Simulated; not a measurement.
Single-point calculation, with input and output: CH$_{6}$BLiSi

The run: single-point calculation of CH$_{6}$BLiSi. Method and program: RKS wB97M-V/def2-TZVPP.

The geometry comes from this level: PBE0-D4/def2-TZVP.

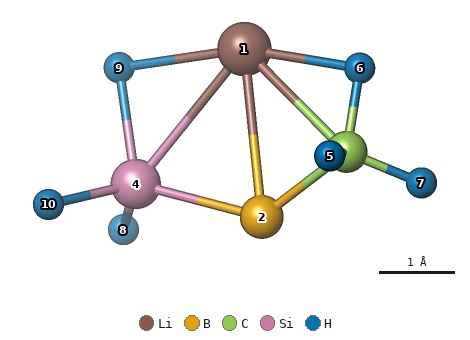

Fig. 1: The structure (ball-and-stick view, seen at a tilt; atoms are numbered from 1 in the order of the input). Sticks mark near contacts.

Input file:
```yaml
crystal:
  periodic: [false, false, false]
  atoms:
    - {symbol: Li, position_ang: [0.930947, 0.826570, 1.381228]}
    - {symbol: B, position_ang: [-0.297788, 0.095979, -0.415048]}
    - {symbol: C, position_ang: [0.236691, 1.553451, -0.560453]}
    - {symbol: Si, position_ang: [0.018867, -1.311166, 0.902125]}
    - {symbol: H, position_ang: [1.024102, 1.434620, -1.323484]}
    - {symbol: H, position_ang: [0.740053, 2.180345, 0.265739]}
    - {symbol: H, position_ang: [-0.466965, 2.264026, -0.999364]}
    - {symbol: H, position_ang: [-1.218287, -1.857297, 1.515066]}
    - {symbol: H, position_ang: [0.833301, -0.868768, 2.225353]}
    - {symbol: H, position_ang: [0.886468, -2.392162, 0.365129]}
basis:
  gaussian: {orbitals: def2-TZVPP}
hamiltonian: {xc: {name: wB97M-V}}
```

Machine: 2 threads of Arm Neoverse V2, 23 GiB of memory available, shared host.

Command:
```bash
dft run in.yaml --threads 2 --pin off --events-out ev --progress --plain --max-ram 4352MiB
```

Log:
```
Functional definition: wB97M-V
  name "wB97M-V"
  cite "Mardirossian & Head-Gordon, J. Chem. Phys. 144, 214110 (2016) doi:10.1063/1.4952647"
  cite "Becke, J. Chem. Phys. 107, 8554 (1997) doi:10.1063/1.475007"
  cite "Vydrov & Van Voorhis, J. Chem. Phys. 133, 244103 (2010) doi:10.1063/1.3521275"
  # Of w^i u^j: cxij and so on, Table III.
  parameter omega = 0.3/bohr
  parameter cx = 0.15
  parameter cx01 = 1.007
  parameter cx10 = 0.259
  parameter css00 = 0.443
  parameter css04 = -1.437
  parameter css10 = -4.535
  parameter css20 = -3.390
  parameter css43 = 4.278
  parameter cos00 = 1.000
  parameter cos10 = 1.358
  parameter cos20 = 2.924
  parameter cos21 = -8.812
  parameter cos60 = -1.390
  parameter cos61 = 9.142
  parameter b = 6.0
  parameter c = 0.01
  gx(w, u) = 1 - cx + cx01*u + cx10*w
  gss(w, u) = css00 + css04*u^4 + css10*w + css20*w^2 + css43*w^4*u^3
  gos(w, u) = cos00 + cos10*w + (cos20 + cos21*u)*w^2 + (cos60 + cos61*u)*w^6
  exchange = spin_sum(e_x_unif_sr(omega)*gx(b97_w, b97_u_x)) + cx*exact_x_sr(omega) + exact_x_lr(omega)
  correlation = spin_sum(e_c_pw_mod_same_spin*gss(b97_w, b97_u_same))
      + integral(e_c_pw_mod_opposite_spin*gos(b97_w_opposite, b97_u_opposite)) + vv10(b, c)
1139 factors; their error is unknown
326 factors; integrals over basis functions are off by at most 2.2e-5 eV
mean field evaluation 1: about -9884.9099 eV, gradient 4.0e1 eV
mean field evaluation 2: about -9886.5166 eV, gradient 3.1e1 eV
mean field evaluation 4: about -9889.1609 eV, gradient 8.5e-1 eV
mean field evaluation 8: about -9889.1643 eV, gradient 3.7e-1 eV
mean field evaluation 16: about -9889.1646 eV, gradient 4.3e-4 eV
mean field -9889.16464120 eV, -363.4200974474 hartree, gradient 7.1e-5 eV, S^2 0.000000; 0 other end points of the search recorded, 0 dependent functions left out
reference -9889.16471161 eV, -363.4201000349 hartree; 17, 17 occupied and 190, 190 virtual orbitals, 1139 factors
Total energy: -9889.16471161 eV, -363.4201000349 hartree
```

Summary:

| quantity | value |
| --- | --- |
| outcome | converged |
| total energy | −9889.1647 eV |
| SCF solution under orbital rotations | stable |
| wall time | 11 s (CPU time 22 s) |
| peak memory | 0.45 GiB |
